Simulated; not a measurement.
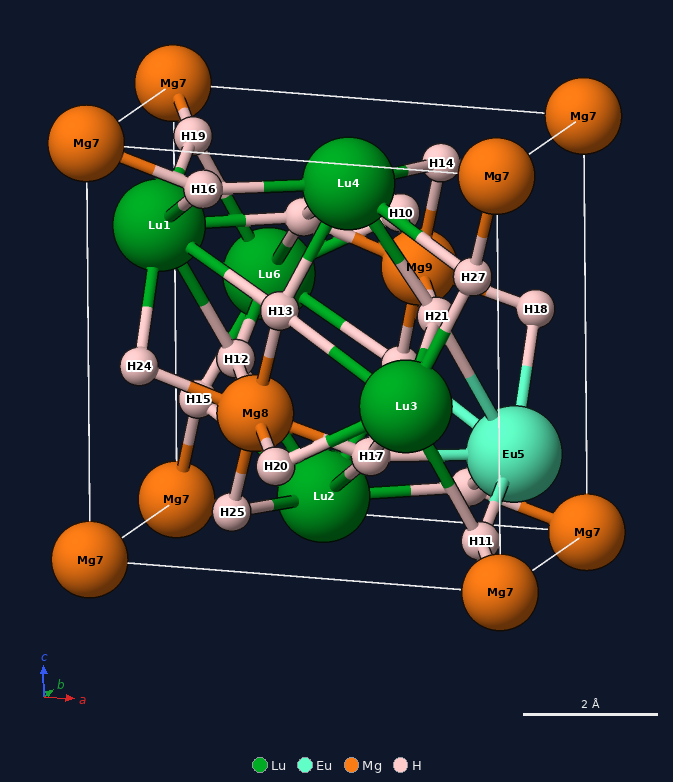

The input geometry (ball-and-stick view of the cell of the calculation, seen slightly off an axis; atoms are numbered from 1 in the order of the input). An atom can appear more than once, as a periodic image.

Single-point calculation, with input and output: EuLu5Mg3H18 (part 1 of 2)

- system: EuLu5Mg3H18 (27 atoms in the cell)
- method: DFT PBEsol, scalar-relativistic, plane waves, PAW, spin-polarised

The structure derives from an entry of the Crystallography Open Database. It belongs to a series of runs on one base structure; here: search for the state of the open shells. Figures and captions count atoms from 1; the log counts them from 0 in places.

### The input
```yaml
crystal:
  lattice:
    - [5.2990694699, 2.8e-09, 3.5203077179]
    - [-2.6495347374, 4.589128776, 3.5203077179]
    - [-2.6495347325, -4.5891287788, 3.5203077179]
  atoms:
    - { symbol: Lu, position: [0.0841708088, 0.4275034718, 0.7490961383] }
    - { symbol: Lu, position: [0.4113762721, 0.7476563454, 0.0776424963] }
    - { symbol: Lu, position: [0.7552869657, 0.0827134041, 0.4164374982] }
    - { symbol: Lu, position: [0.5849970581, 0.2482174258, 0.9145509149] }
    - { symbol: Eu, position: [0.9134519248, 0.5762675512, 0.2432529685], spin: -6.0 }
    - { symbol: Lu, position: [0.2471560759, 0.9143675634, 0.5746125388] }
    - { symbol: Mg, position: [-0.0003248307, -0.0030634562, 0.0012986343] }
    - { symbol: Mg, position: [0.3348178579, 0.3337225532, 0.330805194] }
    - { symbol: Mg, position: [0.6674449982, 0.6661133218, 0.6606413018] }
    - { symbol: H, position: [0.5666175057, 0.9283155921, 0.7443594507] }
    - { symbol: H, position: [0.8964633773, 0.2638042795, 0.077879446] }
    - { symbol: H, position: [0.2323294757, 0.5980669354, 0.4153165109] }
    - { symbol: H, position: [0.4179433742, 0.2339728418, 0.5972616566] }
    - { symbol: H, position: [0.744004597, 0.5634245347, 0.9313942574] }
    - { symbol: H, position: [0.0763534263, 0.8912161809, 0.2640268374] }
    - { symbol: H, position: [0.2657519681, 0.0814160541, 0.8996778139] }
    - { symbol: H, position: [0.5973151072, 0.4182938369, 0.2353325365] }
    - { symbol: H, position: [0.9334441577, 0.7424228436, 0.5695429474] }
    - { symbol: H, position: [0.1028674122, 0.7373045943, 0.9199553249] }
    - { symbol: H, position: [0.4406846166, 0.0631757769, 0.2505424475] }
    - { symbol: H, position: [0.7645212121, 0.4005068335, 0.5873532495] }
    - { symbol: H, position: [0.4028402442, 0.5867497541, 0.7713077435] }
    - { symbol: H, position: [0.7305871235, 0.9180858042, 0.1003957137] }
    - { symbol: H, position: [0.0701470239, 0.2516887909, 0.4339993319] }
    - { symbol: H, position: [0.2527837098, 0.439079116, 0.0718473574] }
    - { symbol: H, position: [0.5962912581, 0.7717120494, 0.4039947449] }
    - { symbol: H, position: [0.917878625, 0.0989348732, 0.7385121342] }
basis:
  ecutwfc: 420
kpoints:
  mp_grid: { grid: [1, 1, 1], shift: [0.0, 0.0, 0.0] }
hamiltonian:
  xc: pbesol
scf:
  occupations: { method: gaussian, width: 0.05 }
output:
  forces: true
  stress: true
  eigenvalues: true
  populations: true
  hubbard: { sites: [{ species: Eu, l: f }] }
magnetization:
  spin_polarized: true
```

Run on 8 threads of Arm Neoverse V1, 24 GiB of memory available, shared host.

Launched with:
```bash
dft run input.yaml --threads 8 --pin off --max-ram 14336MiB --backend cpu --events-out ev --progress --plain --runs-dir out
```

### Output
```
Warning: where an SCF of this run starts from atoms to list the orders of its open shells, Eu (site 4, from 0) starts with -6.32 μB on its 4f shell, in the place of the -6.00 μB that the deck gives it: an open f shell starts with all that it can hold by Hund's first rule. To start from spheres of the given moment, type scf.initial_density.shell_occupations: []
Lu: projections on atomic orbitals take those of the free atom [Kr 4d10] 4f14 5s2 5p6 5d1 6s2, of charge +0.00 (hamiltonian.pseudopotentials.projection_atoms); the dataset's partial waves leave at most 5.1e-5 of an orbital's norm unspanned inside its sphere
Eu: projections on atomic orbitals take those of the free atom [Kr 4d10] 4f7 5s2 5p6 5d0 6s2, of charge +0.00 (hamiltonian.pseudopotentials.projection_atoms); the dataset's partial waves leave at most 1.0e-3 of an orbital's norm unspanned inside its sphere
Engine: dft, aarch64-unknown-linux-gnu
Pseudopotentials: kind: paw
Pseudopotential: Lu, paw, valence charge 25, recommended cutoff 420 eV (normal), Lu.paw
Pseudopotential: Eu, paw, valence charge 17, recommended cutoff 420 eV (normal), Eu.paw
Pseudopotential: Mg, paw, valence charge 10, recommended cutoff 420 eV (normal), Mg.paw
Pseudopotential: H, paw, valence charge 1, recommended cutoff 420 eV (normal), H.paw
Functional definition: PBEsol
  exchange = pbesol_x
  correlation = pbesol_c
Crystal: 27 atoms, lattice volume = 256.822 Å³
Basis set: ecut = 420 eV, 5081 PW (Γ), exchange–correlation on 90×90×90 points (8 copies of the dense FFT grid, shifted against one another)
Bands: 125, of which v1, the nominal top of the filled ones, is band 95 counted from 1 (94 counted from 0)
Symmetry: 1 space group operations
Space group: P1 (ITA 1), of the structure as read, at distance tolerance 6.4e-5 Å
Magnetic group: BNS 1.1 (UNI 1), of the structure as read, at distance tolerance 6.4e-5 Å
k-points: 1
Non-local potential: Lu, projectors of the file, l = 0: 3, l = 1: 2, l = 2: 2, l = 3: 3
Non-local potential: Eu, projectors of the file, l = 0: 3, l = 1: 2, l = 2: 2, l = 3: 3
Non-local potential: Mg, projectors of the file, l = 0: 3, l = 1: 2, l = 2: 1
Non-local potential: H, projectors of the file, l = 0: 2, l = 1: 1
PAW form: soft (Blöchl's): semilocal exchange-correlation on the pseudo side does not see the compensation charge
PAW frozen core: Lu, regenerated for the run's functional, and the local potential with it (the file was generated under x = pbe(κ = 0.804, μ = 0.2195149727645171), c = pbe(β = 0.06672455060314922))
PAW frozen core: Eu, regenerated for the run's functional, and the local potential with it (the file was generated under x = pbe(κ = 0.804, μ = 0.2195149727645171), c = pbe(β = 0.06672455060314922))
PAW frozen core: Mg, regenerated for the run's functional, and the local potential with it (the file was generated under x = pbe(κ = 0.804, μ = 0.2195149727645171), c = pbe(β = 0.06672455060314922))
PAW one-centre angular grid: Lu, 590 points (default); XC on 64 Gauss nodes
PAW one-centre angular grid: Eu, 590 points (default); XC on 64 Gauss nodes
PAW one-centre angular grid: Mg, 110 points (default); XC on 64 Gauss nodes
PAW one-centre angular grid: H, 110 points (default); XC on 64 Gauss nodes
Initial density: superposition of atomic densities (chi_scale 0.1, normalization cell, long waves kept (reshape's long-wave potential 0.16 eV rms))
Starting moments: Σ|m| = 6 μB on 1 of 27 sites
Initial wavefunctions: pseudopotential atomic-orbital guess
Functional: x = pbesol(κ = 0.804, μ = 0.12345679012345678), c = pbesol(β = 0.046)
SCF iter   1: F=—  HF=-87755.684170 eV  |F-HF|=—  |Δ(HF+E_count)|=         —  Δρ=4.54e-2 (↑4.22e-2 ↓4.54e-2)  dr2=1.97e1  dr2_m=9.75e-2  M=-6.224 μB ∫|m|=6.691 μB  β_m=0.30  ethr=3.10e-3  ⟨swp⟩=7.0  Hψ=1314  notcnv=0  defer=7
Mixer restart at iter 1: flushing history
preconditioner: auto → Kerker (q_TF=auto, 2.595 Å⁻¹)  [metal: Δε(μ)=0.040 eV  Ē_g=12.076 eV  σ=0.050 eV  W_gap=0.43  n_scr=80 (ndim 8)  ℏωp=28.8 eV  f_vac=0.000  D(μ)=24.53/eV (n_scr^D=310)]
spin=Collinear: Kerker preconditioning applied to the charge; magnetization (m = ρ↑ − ρ↓) channel mixes plain (no charge-response kernel on spin).
SCF iter   2: F=—  HF=-87752.367650 eV  |F-HF|=—  |Δ(HF+E_count)|=    3.32e0  Δρ=2.88e-2 (↑2.88e-2 ↓2.79e-2)  dr2=9.35e0  dr2_m=2.96e-2  M=-6.252 μB ∫|m|=6.777 μB  β_m=0.50  ethr=3.10e-3  ⟨swp⟩=3.0  Hψ=433  notcnv=0  defer=49
SCF iter   3: F=—  HF=-87749.628907 eV  |F-HF|=—  |Δ(HF+E_count)|=    2.74e0  Δρ=1.33e-2 (↑1.33e-2 ↓1.28e-2)  dr2=2.22e0  dr2_m=1.44e-2  M=-6.193 μB ∫|m|=6.970 μB  β_m=0.47  ethr=3.10e-3  ⟨swp⟩=3.0  Hψ=427  notcnv=0  defer=49
SCF iter   4: F=—  HF=-87748.822088 eV  |F-HF|=—  |Δ(HF+E_count)|=   8.07e-1  Δρ=6.93e-3 (↑5.42e-3 ↓6.93e-3)  dr2=3.38e-1  dr2_m=1.39e-2  M=-6.146 μB ∫|m|=7.141 μB  β_m=0.58  ethr=1.17e-3  ⟨swp⟩=4.0  Hψ=479  notcnv=0  defer=49
SCF iter   5: F=—  HF=-87748.947385 eV  |F-HF|=—  |Δ(HF+E_count)|=   1.25e-1  Δρ=7.28e-3 (↑2.60e-3 ↓7.28e-3)  dr2=2.08e-1  dr2_m=2.56e-2  M=-6.109 μB ∫|m|=7.310 μB  β_m=0.68  ethr=1.78e-4  ⟨swp⟩=3.0  Hψ=494  notcnv=0  defer=49
SCF iter   6: F=—  HF=-87749.093884 eV  |F-HF|=—  |Δ(HF+E_count)|=   1.46e-1  Δρ=2.93e-3 (↑1.18e-3 ↓2.93e-3)  dr2=5.75e-2  dr2_m=3.51e-3  M=-6.032 μB ∫|m|=7.532 μB  β_m=0.84  ethr=1.10e-4  ⟨swp⟩=4.0  Hψ=474  notcnv=0  defer=49
SCF iter   7: F=—  HF=-87749.132894 eV  |F-HF|=—  |Δ(HF+E_count)|=   3.90e-2  Δρ=2.05e-3 (↑1.38e-3 ↓2.05e-3)  dr2=3.41e-2  dr2_m=1.05e-3  M=-6.021 μB ∫|m|=7.596 μB  β_m=0.63  ethr=3.02e-5  ⟨swp⟩=3.0  Hψ=673  notcnv=0  defer=49
SCF iter   8: F=—  HF=-87749.112623 eV  |F-HF|=—  |Δ(HF+E_count)|=   2.03e-2  Δρ=8.55e-4 (↑5.60e-4 ↓8.55e-4)  dr2=9.16e-3  dr2_m=1.69e-4  M=-6.017 μB ∫|m|=7.612 μB  β_m=0.72  ethr=1.79e-5  ⟨swp⟩=3.0  Hψ=552  notcnv=0  defer=49
SCF iter   9: F=—  HF=-87749.110990 eV  |F-HF|=—  |Δ(HF+E_count)|=   1.63e-3  Δρ=4.74e-4 (↑2.02e-4 ↓4.74e-4)  dr2=9.59e-4  dr2_m=9.74e-5  M=-6.015 μB ∫|m|=7.630 μB  β_m=0.86  ethr=4.82e-6  ⟨swp⟩=2.0  Hψ=479  notcnv=0  defer=49
SCF iter  10: F=—  HF=-87749.111606 eV  |F-HF|=—  |Δ(HF+E_count)|=   6.16e-4  Δρ=1.90e-4 (↑1.01e-4 ↓1.90e-4)  dr2=1.97e-4  dr2_m=1.35e-5  M=-6.016 μB ∫|m|=7.624 μB  β_m=0.93  ethr=5.05e-7  ⟨swp⟩=3.0  Hψ=456  notcnv=0  defer=49
SCF iter  11: F=—  HF=-87749.111934 eV  |F-HF|=—  |Δ(HF+E_count)|=   3.27e-4  Δρ=1.50e-4 (↑1.32e-4 ↓1.50e-4)  dr2=1.64e-4  dr2_m=2.57e-6  M=-6.016 μB ∫|m|=7.617 μB  β_m=0.67  ethr=1.04e-7  ⟨swp⟩=3.0  Hψ=614  notcnv=0  defer=49
SCF iter  12: F=—  HF=-87749.111743 eV  |F-HF|=—  |Δ(HF+E_count)|=   1.91e-4  Δρ=6.47e-5 (↑3.10e-5 ↓6.47e-5)  dr2=3.18e-5  dr2_m=1.47e-6  M=-6.016 μB ∫|m|=7.616 μB  β_m=0.74  ethr=8.64e-8  ⟨swp⟩=3.0  Hψ=506  notcnv=0  defer=49
SCF iter  13: F=—  HF=-87749.113117 eV  |F-HF|=—  |Δ(HF+E_count)|=   1.37e-3  Δρ=2.40e-5 (↑2.31e-5 ↓2.40e-5)  dr2=8.62e-6  dr2_m=6.06e-8  M=-6.016 μB ∫|m|=7.614 μB  β_m=0.79  ethr=1.67e-8  ⟨swp⟩=3.0  Hψ=440  notcnv=0  defer=49
SCF iter  14: F=—  HF=-87749.113116 eV  |F-HF|=—  |Δ(HF+E_count)|=   1.01e-6  Δρ=1.29e-5 (↑1.23e-5 ↓1.29e-5)  dr2=2.94e-6  dr2_m=1.37e-8  M=-6.016 μB ∫|m|=7.614 μB  β_m=0.73  ethr=4.54e-9  ⟨swp⟩=3.0  Hψ=479  notcnv=0  defer=49
SCF iter  15: F=—  HF=-87749.113114 eV  |F-HF|=—  |Δ(HF+E_count)|=   1.58e-6  Δρ=7.87e-6 (↑6.03e-6 ↓7.87e-6)  dr2=9.95e-7  dr2_m=2.02e-8  M=-6.016 μB ∫|m|=7.614 μB  β_m=0.75  ethr=1.55e-9  ⟨swp⟩=3.0  Hψ=574  notcnv=0  defer=49
SCF iter  16: F=—  HF=-87749.113114 eV  |F-HF|=—  |Δ(HF+E_count)|=   1.63e-7  Δρ=5.47e-6 (↑3.76e-6 ↓5.47e-6)  dr2=2.49e-7  dr2_m=9.37e-9  M=-6.016 μB ∫|m|=7.614 μB  β_m=0.57  ethr=5.24e-10  ⟨swp⟩=2.0  Hψ=417  notcnv=0  defer=49
SCF iter  17: F=—  HF=-87749.113114 eV  |F-HF|=—  |Δ(HF+E_count)|=   1.53e-7  Δρ=2.49e-6 (↑1.20e-6 ↓2.49e-6)  dr2=4.52e-8  dr2_m=2.54e-9  M=-6.016 μB ∫|m|=7.614 μB  β_m=0.57  ethr=1.31e-10  ⟨swp⟩=3.0  Hψ=465  notcnv=0  defer=49
SCF iter  18: F=—  HF=-87749.113114 eV  |F-HF|=—  |Δ(HF+E_count)|=   1.78e-8  Δρ=6.41e-6 (↑7.55e-7 ↓6.41e-6)  dr2=1.47e-7  dr2_m=2.31e-8  M=-6.016 μB ∫|m|=7.614 μB  β_m=0.79  ethr=2.38e-11  ⟨swp⟩=2.5  Hψ=515  notcnv=0  defer=49
SCF iter  19: F=-87749.113114 eV  HF=-87749.113114 eV  |F-HF|=1.45e-8  |Δ(HF+E_count)|=   8.02e-9  Δρ=1.76e-6 (↑2.58e-7 ↓1.76e-6)  dr2=1.36e-8  dr2_m=1.74e-9  M=-6.016 μB ∫|m|=7.614 μB  ethr=2.38e-11  ⟨swp⟩=15.0  Hψ=2028  notcnv=0
SCF 1 converged in 19 iterations: F = -87749.113114 eV  dr2 = 1.36e-8
  greatest PAW one-centre occupation: 1.000 electrons in one spin orbital (limit 2), on the Mg atom at site 8 (counted from 0), in its partial waves of l = 0
```

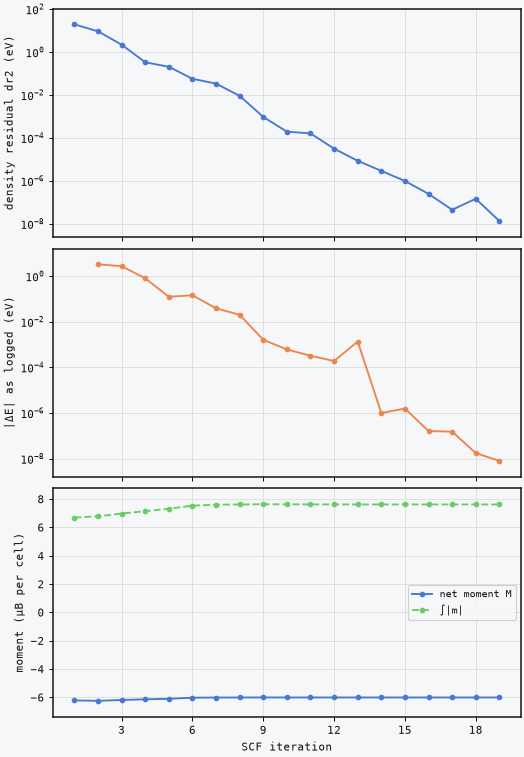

Convergence of the self-consistent field: density residual dr2, size of the energy change and magnetic moment against the SCF iteration. The residual comes down, with one marked jump up, by a factor of about 3, at step 18. The net moment goes from −6.2 to −6.0 μB per cell.

```
SCF converged after 19 iterations
Magnetization: -6.0157 μB (91.9922 up, 98.0078 down)
Absolute magnetization: 7.6251 μB (∫|ρ↑−ρ↓|, with the PAW one-centre terms)
Spin contamination: 0.8886 ħ² per cell (⟨S²⟩ above its minimum at these occupations)
Per-site moments (μB) at R_I (Å): [(0.024786002338985542, 0.9108758575390917), (0.02584540510114302, 0.8917317391358234), (0.030485600382315528, 0.9001384573967577), (0.03831411848023087, 0.9059793482128519), (-6.281153686603257, 0.91059006367176), (0.04024645561890333, 0.9126458245242363), (0.0023030627772065034, 0.7687721262612744), (0.0014664145856575635, 0.7698603024632742), (0.0005542229115284201, 0.7579166951056525), (0.0008537789369818698, 0.7739416753334707), (0.000238466100778389, 0.7827030257769676), (0.0006288114735989577, 0.7811981158281788), (-0.000925040815024989, 0.7824250059427581), (-0.0001580400037109536, 0.7913298543746196), (-0.0008849011651795587, 0.7756581960891215), (-0.000664343958387109, 0.7843418346598604), (-0.0019445079467320955, 0.7698603024632742), (0.00010661976413632265, 0.7685234723430105), (0.0006706970352323205, 0.7687721262612744), (0.0019092340743726427, 0.7964117106227897), (0.002150302186282437, 0.7715263091600633), (0.0034186934704247968, 0.7870590343336455), (0.002781325078874489, 0.7851977040870088), (0.003597685878753972, 0.7810144961658844), (0.004052388494898122, 0.7699571214965039), (0.0024069782504428654, 0.7579166951056525), (0.0017025555601887944, 0.7752092244696289)]
```

The PBEsol single point behind this (27 atoms in its input) took 3.7 s of wall time on 8 threads of Arm Neoverse V1. The machine was shared with other jobs. The program was a development build.
